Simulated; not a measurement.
# Bands of TlBiSe₂ along high-symmetry lines

TlBiSe₂ (space group R3̄m, No. 166), with a = 4.282 Å and c = 22.755 Å. The bands below were taken from an LDA calculation by the program (a plane-wave cutoff of 420 eV and 6 × 6 × 6 k-points). Dots are the computed points. Zero is the top of the valence band.

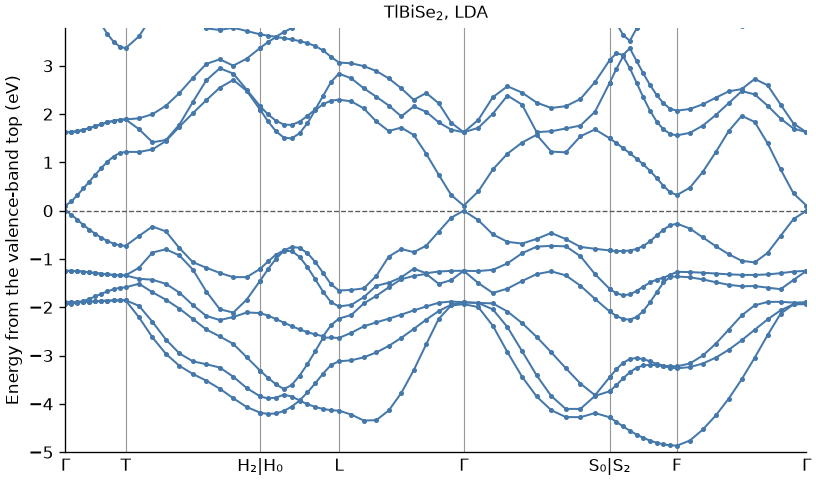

**Where on the path does the valence band peak?** At Γ.

**Where is the bottom of the conduction band?** At Γ.

**Is the gap on this path direct, and how large is it?** Direct, 0.10 eV.

The run leaves out spin–orbit coupling, which for Bi and Tl splits and shifts bands noticeably.

Cost of the run (SCF and bands, LDA, TlBiSe2, 4 atoms, k-mesh 6×6×6, cutoff 420 eV): 7.6 s of wall time on 1 × NVIDIA H100 80GB HBM3 (shared by up to 6 runs) with 3 threads of AMD EPYC 7R13 (Zen 3), shared host.
